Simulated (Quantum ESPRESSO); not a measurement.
## Fixed-spin-moment curve of CoTe

Wanted: E(M) for CoTe from a parallel start.

Method: PBEsol with U = 3.5 eV on Co d (ortho-atomic projectors); plane waves with GBRV 1.5 PBEsol potentials, no spin-orbit coupling, in Quantum ESPRESSO 7.5.

The database entry behind the starting cell differs from later determinations by our own check (0.1 to 0.3 % short, probably kX units), so it need not match the best structure at ambient conditions.

## (1) Starting point

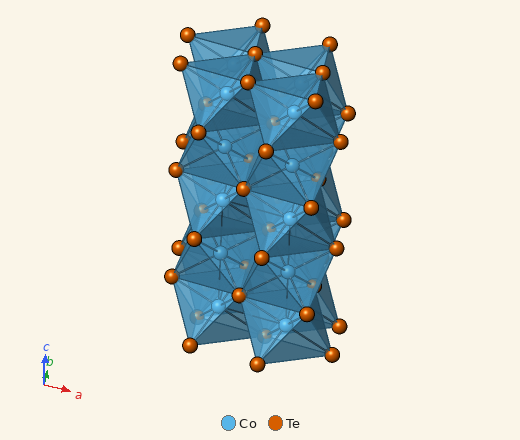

The cell as given, slightly off an axis (cobalt blue, tellurium orange). 1×1×2 cells are drawn. Some periodic images of atoms are drawn too.

The cell comes from the Crystallography Open Database.

## (2) No moment imposed

Input file pw.in:

```
&CONTROL
  calculation = 'scf'
  prefix = 'pwscf'
  outdir = './tmp'
  pseudo_dir = './pseudo'
  disk_io = 'nowf'
  tprnfor = .true.
  tstress = .true.
/
&SYSTEM
  ibrav = 0
  nat = 4
  ntyp = 2
  ecutwfc = 40
  ecutrho = 280
  nbnd = 35
  occupations = 'smearing'
  smearing = 'fd'
  degauss = 0.00734986
  nspin = 2
  starting_magnetization(1) = 0.1765
  starting_magnetization(2) = 0
/
&ELECTRONS
  conv_thr = 8d-09
  electron_maxstep = 150
  mixing_beta = 0.3
/
ATOMIC_SPECIES
Co     58.9332 co_pbesol_v1.2.uspp.F.UPF
Te    127.6000 te_pbesol_v1.uspp.F.UPF
CELL_PARAMETERS angstrom
   3.8860000000    0.0000000000    0.0000000000
  -1.9430000000    3.3653747191    0.0000000000
   0.0000000000    0.0000000000    5.3600000000
ATOMIC_POSITIONS crystal
Co      0.0000000000    0.0000000000    0.0000000000
Co      0.0000000000    0.0000000000    0.5000000000
Te      0.3333333333    0.6666666667    0.2500000000
Te      0.6666666667    0.3333333333    0.7500000000
K_POINTS automatic
6 6 6 0 0 0
HUBBARD {ortho-atomic}
U Co-3d 3.5000
```

The run is started by

```
OMP_NUM_THREADS=1 mpirun -n 2 pw.x -nk 2 -in pw.in > pw.out
```

Output:

```text
Program PWSCF v.7.5 starts

     Message from routine setup:
     using ibrav=0 with symmetry is DISCOURAGED, use correct ibrav instead

     K-points division:     npool     =       2
     Subspace diagonalization in iterative solution of the eigenvalue problem:

     G-vector sticks info
     --------------------
     sticks:   dense  smooth     PW     G-vecs:    dense   smooth      PW
     Sum        1039     595    187                37511    16151    2693

     Using Slab Decomposition

     bravais-lattice index     =            0
     lattice parameter (alat)  =       7.3435  a.u.
     unit-cell volume          =     473.0397 (a.u.)^3
     number of atoms/cell      =            4
     number of atomic types    =            2
     number of electrons       =        46.00
     number of Kohn-Sham states=           35
     kinetic-energy cutoff     =      40.0000  Ry
     charge density cutoff     =     280.0000  Ry
     scf convergence threshold =      8.0E-09
     mixing beta               =       0.3000
     number of iterations used =            8  plain     mixing
     Exchange-correlation= SLA  PW   PSX  PSC
                           (   1   4  10   8   0   0   0)
     Hubbard projectors: ortho-atomic
     Hubbard parameters of DFT+U (Dudarev formulation) in eV:
     U(Co-3d) =  3.5000

     Internal variables: lda_plus_u =T, lda_plus_u_kind = 0

     Internal variables: orbital_resolved =F, hub_pot_fix =F, apply_U = F

     celldm(1)=   7.343476  celldm(2)=   0.000000  celldm(3)=   0.000000
     celldm(4)=   0.000000  celldm(5)=   0.000000  celldm(6)=   0.000000

     crystal axes: (cart. coord. in units of alat)
               a(1) = (   1.000000   0.000000   0.000000 )
               a(2) = (  -0.500000   0.866025   0.000000 )
               a(3) = (   0.000000   0.000000   1.379310 )

     reciprocal axes: (cart. coord. in units 2 pi/alat)
               b(1) = (  1.000000  0.577350 -0.000000 )
               b(2) = (  0.000000  1.154701  0.000000 )
               b(3) = (  0.000000 -0.000000  0.725000 )

     PseudoPot. # 1 for Co read from file:
     co_pbesol_v1.2.uspp.F.UPF
     Pseudo is Ultrasoft + core correction, Zval = 17.0
     Generated by new atomic code, or converted to UPF format
     Using radial grid of  863 points,  6 beta functions with:
                l(1) =   0
                l(2) =   0
                l(3) =   1
                l(4) =   1
                l(5) =   2
                l(6) =   2
     Q(r) pseudized with  8 coefficients,  rinner =    1.200   1.200   1.200
                                                       1.200   1.200

     PseudoPot. # 2 for Te read from file:
     te_pbesol_v1.uspp.F.UPF
     Pseudo is Ultrasoft + core correction, Zval =  6.0
     Generated by new atomic code, or converted to UPF format
     Using radial grid of  891 points,  5 beta functions with:
                l(1) =   0
                l(2) =   0
                l(3) =   1
                l(4) =   1
                l(5) =   2
     Q(r) pseudized with  6 coefficients,  rinner =    1.800   1.800   1.800
                                                       1.800   1.800

     atomic species   valence    mass     pseudopotential
     Co               17.00    58.93320     Co( 1.00)
     Te                6.00   127.60000     Te( 1.00)

     Starting magnetic structure
     atomic species   magnetization
     Co              0.176
     Te              0.000

     24 Sym. Ops., with inversion, found (12 have fractional translation)

   Cartesian axes

     site n.     atom                  positions (alat units)
         1        Co     tau(   1) = (   0.0000000   0.0000000   0.0000000  )
         2        Co     tau(   2) = (   0.0000000   0.0000000   0.6896552  )
         3        Te     tau(   3) = (  -0.0000000   0.5773503   0.3448276  )
         4        Te     tau(   4) = (   0.5000000   0.2886751   1.0344828  )

     number of k points=    28  Fermi-Dirac smearing, width (Ry)=  0.0073
                       cart. coord. in units 2pi/alat
        k(    1) = (   0.0000000   0.0000000   0.0000000), wk =   0.0046296
        k(    2) = (   0.0000000   0.0000000   0.1208333), wk =   0.0092593
        k(    3) = (   0.0000000   0.0000000   0.2416667), wk =   0.0092593
        k(    4) = (   0.0000000   0.0000000  -0.3625000), wk =   0.0046296
        k(    5) = (   0.0000000   0.1924501   0.0000000), wk =   0.0277778
        [... 23 further k-points ...]

     Dense  grid:    37511 G-vectors     FFT dimensions: (  40,  40,  54)

     Smooth grid:    16151 G-vectors     FFT dimensions: (  30,  30,  48)

     Check: negative core charge=   -0.000012
     Generating pointlists ...
     new r_m :   0.2774 (alat units)  2.0371 (a.u.) for type    1
     new r_m :   0.2774 (alat units)  2.0371 (a.u.) for type    2

     Initial potential from superposition of free atoms

     starting charge      43.9996, renormalised to      46.0000

     STARTING HUBBARD OCCUPATIONS:

     =================== HUBBARD OCCUPATIONS ===================
     ------------------------ ATOM    1 ------------------------
     Tr[ns(  1)] (up, down, total) =   5.00000  2.00000  7.00000
     Atomic magnetic moment for atom   1 =   3.00000
     [... lines left out ...]
     ------------------------ ATOM    2 ------------------------
     Tr[ns(  2)] (up, down, total) =   5.00000  2.00000  7.00000
     Atomic magnetic moment for atom   2 =   3.00000
     [... lines left out ...]
     Number of occupied Hubbard levels =   14.0000

     Atomic wfc used for Hubbard projectors are orthogonalized

     Starting wfcs are   34 randomized atomic wfcs +    1 random wfcs

     Self-consistent Calculation

     iteration #  1     ecut=    40.00 Ry     beta= 0.30
     Davidson diagonalization with overlap
     ethr =  1.00E-02,  avg # of iterations =  5.5

     =================== HUBBARD OCCUPATIONS ===================
     ------------------------ ATOM    1 ------------------------
     Tr[ns(  1)] (up, down, total) =   4.05107  0.89890  4.94998
     Atomic magnetic moment for atom   1 =   3.15217
     [... lines left out ...]
     ------------------------ ATOM    2 ------------------------
     Tr[ns(  2)] (up, down, total) =   4.05107  0.89890  4.94998
     Atomic magnetic moment for atom   2 =   3.15217
     [... lines left out ...]
     Number of occupied Hubbard levels =    9.9000

     total energy              =    -642.83846073 Ry
     estimated scf accuracy    <      18.50221326 Ry

     total magnetization       =     6.18 Bohr mag/cell
     absolute magnetization    =     6.46 Bohr mag/cell

     iteration #  2     ecut=    40.00 Ry     beta= 0.30
     Davidson diagonalization with overlap
     ethr =  1.00E-02,  avg # of iterations =  3.1

     total energy              =    -647.33130226 Ry
     estimated scf accuracy    <      19.86858085 Ry

     total magnetization       =     0.45 Bohr mag/cell
     absolute magnetization    =     0.50 Bohr mag/cell

     iteration #  3     ecut=    40.00 Ry     beta= 0.30
     Davidson diagonalization with overlap
     ethr =  1.00E-02,  avg # of iterations =  2.0

     total energy              =    -648.96114183 Ry
     estimated scf accuracy    <       0.35295740 Ry

     total magnetization       =     3.53 Bohr mag/cell
     absolute magnetization    =     3.81 Bohr mag/cell

     [... further iterations left out ...]

     iteration # 16     ecut=    40.00 Ry     beta= 0.30
     Davidson diagonalization with overlap
     ethr =  3.61E-09,  avg # of iterations =  1.0

     total energy              =    -649.12311629 Ry
     estimated scf accuracy    <       0.00000059 Ry

     total magnetization       =     2.39 Bohr mag/cell
     absolute magnetization    =     3.32 Bohr mag/cell

     iteration # 17     ecut=    40.00 Ry     beta= 0.30
     Davidson diagonalization with overlap
     ethr =  1.28E-09,  avg # of iterations =  2.4

     total energy              =    -649.12311797 Ry
     estimated scf accuracy    <       0.00000040 Ry

     total magnetization       =     2.38 Bohr mag/cell
     absolute magnetization    =     3.31 Bohr mag/cell

     iteration # 18     ecut=    40.00 Ry     beta= 0.30
     Davidson diagonalization with overlap
     ethr =  8.74E-10,  avg # of iterations =  1.5

     total energy              =    -649.12311812 Ry
     estimated scf accuracy    <          8.0E-09 Ry

     total magnetization       =     2.38 Bohr mag/cell
     absolute magnetization    =     3.31 Bohr mag/cell

     iteration # 19     ecut=    40.00 Ry     beta= 0.30
     Davidson diagonalization with overlap
     ethr =  1.74E-11,  avg # of iterations =  2.1

     Magnetic moment per site  (integrated on atomic sphere of radius R)
     atom   1 (R=0.277)  charge= 15.9194  magn=  1.4143
     atom   2 (R=0.277)  charge= 15.9194  magn=  1.4143
     atom   3 (R=0.277)  charge=  2.9535  magn= -0.1231
     atom   4 (R=0.277)  charge=  2.9535  magn= -0.1231

     End of self-consistent calculation

     =================== HUBBARD OCCUPATIONS ===================
     ------------------------ ATOM    1 ------------------------
     Tr[ns(  1)] (up, down, total) =   4.66109  3.23087  7.89196
     Atomic magnetic moment for atom   1 =   1.43022
     [... lines left out ...]
     ------------------------ ATOM    2 ------------------------
     Tr[ns(  2)] (up, down, total) =   4.66109  3.23087  7.89196
     Atomic magnetic moment for atom   2 =   1.43022
     [... lines left out ...]
     Number of occupied Hubbard levels =   15.7839

     [... lines left out ...]
     the Fermi energy is    12.7145 ev

!    total energy              =    -649.12311812 Ry
     estimated scf accuracy    <          2.3E-09 Ry
     smearing contrib. (-TS)   =      -0.00387022 Ry
     internal energy E=F+TS    =    -649.11924790 Ry

     The total energy is F=E-TS. E is the sum of the following terms:
     one-electron contribution =    -478.98534315 Ry
     hartree contribution      =     263.58695122 Ry
     xc contribution           =     -93.98819303 Ry
     ewald contribution        =    -339.94943233 Ry
     Hubbard energy            =       0.21676939 Ry

     total magnetization       =     2.38 Bohr mag/cell
     absolute magnetization    =     3.31 Bohr mag/cell

     convergence has been achieved in  19 iterations

     Forces acting on atoms (cartesian axes, Ry/au):

     atom    1 type  1   force =     0.00000000    0.00000000   -0.00000000
     atom    2 type  1   force =     0.00000000    0.00000000   -0.00000000
     atom    3 type  2   force =     0.00000000    0.00000000   -0.00000000
     atom    4 type  2   force =    -0.00000000   -0.00000000    0.00000000

     Total force =     0.000000     Total SCF correction =     0.000000

     Computing stress (Cartesian axis) and pressure

          total   stress  (Ry/bohr**3)                   (kbar)     P=       81.62
   0.00068181   0.00000000   0.00000000          100.30        0.00        0.00
   0.00000000   0.00068181   0.00000000            0.00      100.30        0.00
   0.00000000   0.00000000   0.00030098            0.00        0.00       44.28

=------------------------------------------------------------------------------=
   JOB DONE.
=------------------------------------------------------------------------------=
```

The job ended after 64 s (2 MPI ranks of Arm Neoverse V2, shared host; peak memory 0.3 GiB).

Spin moment in the atom's sphere by atom:

```
atom  spin moment in the atom's sphere (μB)
 Co1                                   1.41
 Co2                                   1.41
 Te3                                  -0.12
 Te4                                  -0.12
```

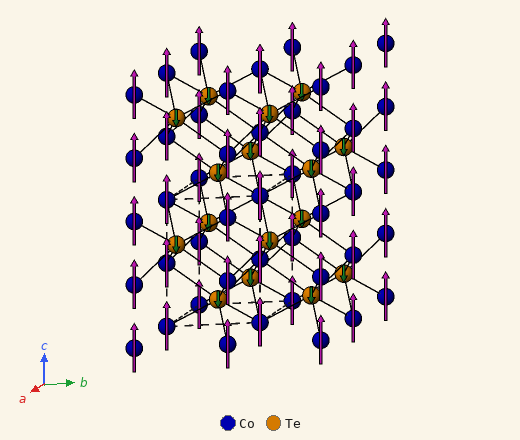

Spin moment in the atom's sphere as arrows, the longest 1.41 μB. Up and down stand for the sign. Arrows give size and sign along the axis of quantisation, drawn up and down the page. Each arrow also spans its atom, so small moments look longer than they are. The two directions have two colours. Bonds to atoms that aren't drawn are left out. 2×2×2 cells are drawn. Some periodic images of atoms are drawn too.

This step gave:

```yaml
smearing_term_ts: 0.05266 eV
pressure: 8.162 GPa
magnetization: 2.382 μB
absolute_magnetization: 3.315 μB
final_state: ferromagnetic
```

## (3) Moment fixed at 0 μB

The two spin channels are filled to separate Fermi energies, so that the total moment meets the target. Half of the up one less the down one is the slope dE/dM.

pw.in: that of step 2 with these lines changed.

```diff
@@ -15,3 +15,3 @@
   ecutrho = 280
-  nbnd = 35
+  nbnd = 34
   occupations = 'smearing'
@@ -20,4 +20,5 @@
   nspin = 2
-  starting_magnetization(1) = 0.1765
+  starting_magnetization(1) = 0.0088
   starting_magnetization(2) = 0
+  tot_magnetization = 0
 /
```

Output:

```text
     [... lines left out ...]
Program PWSCF v.7.5 starts
     [... lines left out ...]
     number of atoms/cell      =            4
     [... lines left out ...]
     number of electrons       =        46.00 (up:  23.00, down:  23.00)
     number of Kohn-Sham states=           34
     kinetic-energy cutoff     =      40.0000  Ry
     charge density cutoff     =     280.0000  Ry
     scf convergence threshold =      8.0E-09
     [... lines left out ...]
     24 Sym. Ops., with inversion, found (12 have fractional translation)
     [... lines left out ...]
     number of k points=    28  Fermi-Dirac smearing, width (Ry)=  0.0073
     [... lines left out ...]
     iteration # 24     ecut=    40.00 Ry     beta= 0.30
     [... lines left out ...]
     Magnetic moment per site  (integrated on atomic sphere of radius R)
     atom   1 (R=0.277)  charge= 15.9816  magn= -0.0000
     atom   2 (R=0.277)  charge= 15.9816  magn= -0.0000
     atom   3 (R=0.277)  charge=  2.9069  magn=  0.0000
     atom   4 (R=0.277)  charge=  2.9069  magn=  0.0000
     [... lines left out ...]
     Tr[ns(  1)] (up, down, total) =   4.02659  4.02659  8.05318
     [... lines left out ...]
     Tr[ns(  2)] (up, down, total) =   4.02659  4.02659  8.05318
     [... lines left out ...]
     the spin up/dw Fermi energies are    12.7282   12.7282 ev
!    total energy              =    -649.06230052 Ry
     estimated scf accuracy    <          2.1E-09 Ry
     smearing contrib. (-TS)   =      -0.00631998 Ry
     [... lines left out ...]
     total magnetization       =    -0.00 Bohr mag/cell
     absolute magnetization    =     0.00 Bohr mag/cell
     convergence has been achieved in  24 iterations
     [... lines left out ...]
     Total force =     0.000000     Total SCF correction =     0.000000
     [... lines left out ...]
          total   stress  (Ry/bohr**3)                   (kbar)     P=      -34.14
     [... lines left out ...]
```

Elapsed: 75 s, on 2 MPI ranks; peak memory 0.39 GiB.

This step gave:

```yaml
magnetization: 0 μB
absolute_magnetization: 0 μB
half_the_difference_of_the_two_fermi_energies: 0 meV
largest_moment: 0 μB
```

## (4) Moment fixed at 0.597 μB

pw.in: that of step 3 with these lines changed.

```diff
@@ -20,5 +20,5 @@
   nspin = 2
-  starting_magnetization(1) = 0.0088
+  starting_magnetization(1) = 0.0176
   starting_magnetization(2) = 0
-  tot_magnetization = 0
+  tot_magnetization = 0.597
 /
```

Output:

```text
     [... lines left out ...]
Program PWSCF v.7.5 starts
     [... lines left out ...]
     number of atoms/cell      =            4
     [... lines left out ...]
     number of electrons       =        46.00 (up:  23.30, down:  22.70)
     number of Kohn-Sham states=           34
     kinetic-energy cutoff     =      40.0000  Ry
     charge density cutoff     =     280.0000  Ry
     scf convergence threshold =      8.0E-09
     [... lines left out ...]
     24 Sym. Ops., with inversion, found (12 have fractional translation)
     [... lines left out ...]
     number of k points=    28  Fermi-Dirac smearing, width (Ry)=  0.0073
     [... lines left out ...]
     iteration # 23     ecut=    40.00 Ry     beta= 0.30
     [... lines left out ...]
     Magnetic moment per site  (integrated on atomic sphere of radius R)
     atom   1 (R=0.277)  charge= 15.9746  magn=  0.4852
     atom   2 (R=0.277)  charge= 15.9746  magn=  0.4852
     atom   3 (R=0.277)  charge=  2.9143  magn= -0.1007
     atom   4 (R=0.277)  charge=  2.9143  magn= -0.1007
     [... lines left out ...]
     Tr[ns(  1)] (up, down, total) =   4.26767  3.76609  8.03375
     [... lines left out ...]
     Tr[ns(  2)] (up, down, total) =   4.26767  3.76609  8.03375
     [... lines left out ...]
     the spin up/dw Fermi energies are    12.5001   13.1000 ev
!    total energy              =    -649.06894939 Ry
     estimated scf accuracy    <          1.0E-09 Ry
     smearing contrib. (-TS)   =      -0.00716509 Ry
     [... lines left out ...]
     total magnetization       =     0.60 Bohr mag/cell
     absolute magnetization    =     1.36 Bohr mag/cell
     convergence has been achieved in  23 iterations
     [... lines left out ...]
     Total force =     0.000000     Total SCF correction =     0.000000
     [... lines left out ...]
          total   stress  (Ry/bohr**3)                   (kbar)     P=      -14.08
     [... lines left out ...]
```

Elapsed: 72 s, on 2 MPI ranks; peak memory 0.39 GiB.

(Continued in part 2 of 2.)

[Logs and program files are shortened in this print: banners, set-up blocks, solver, clock and traceback lines can be left out without a mark of their own.]

[Logs are printed without paths, hosts, clocks, repeated set-up lines and the standing remarks that a program may print on its own settings, such as how far it seeks lower states.]

[Hosts, paths, dates, database ids (printed as entryN), source tags and the programs' standing remarks are cut or masked in the printed files.]

[Where a cell is said to come from a database of computed structures, the database is the Materials Project.]
